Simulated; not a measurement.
# How the valence spectrum of AlN changes with photon energy

AlN, hexagonal, space group P6₃mc (No. 186); a = 3.130 Å and c = 5.018 Å. Calculated with the PBE functional (a plane-wave cutoff of 420 eV and 12 × 12 × 6 k-points); the density of states was taken on 18 × 18 × 10 k-points. Each shell's density of states is weighted with its atomic cross section and broadened (Gaussian of 0.35 eV, Lorentzian of 0.1 eV growing by 0.05 eV per eV of depth).

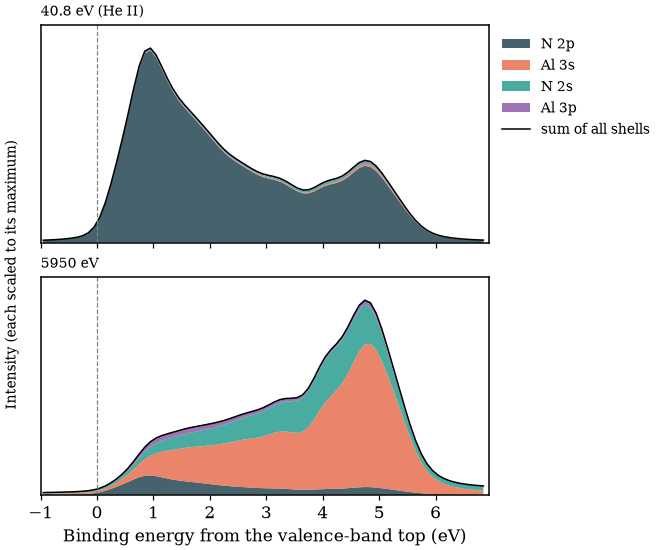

At 40.8 eV the plotted intensity is nearly all N 2p (97 %). At 5950 eV the plotted intensity is mostly Al 3s (62 %) with N 2s (24 %). The share of Al 3s grows the most on going to the higher photon energy. Between 40.8 and 5950 eV the cross section per electron falls by a factor of 1.1 × 10⁷ for N 2p and of 15000 for Al 3s. Another strong line lies outside the plot: N 2s at 12.8 eV (with 5950 eV photons).

The levels are Kohn–Sham ones, so measured peaks can lie elsewhere, and satellites and background are missing.

The run (SCF and DOS, PBE, AlN, 4 atoms, k-mesh 12×12×6, cutoff 420 eV, dense mesh 18×18×10) took 3.7 s on 4 threads of Arm Neoverse V2, shared host.
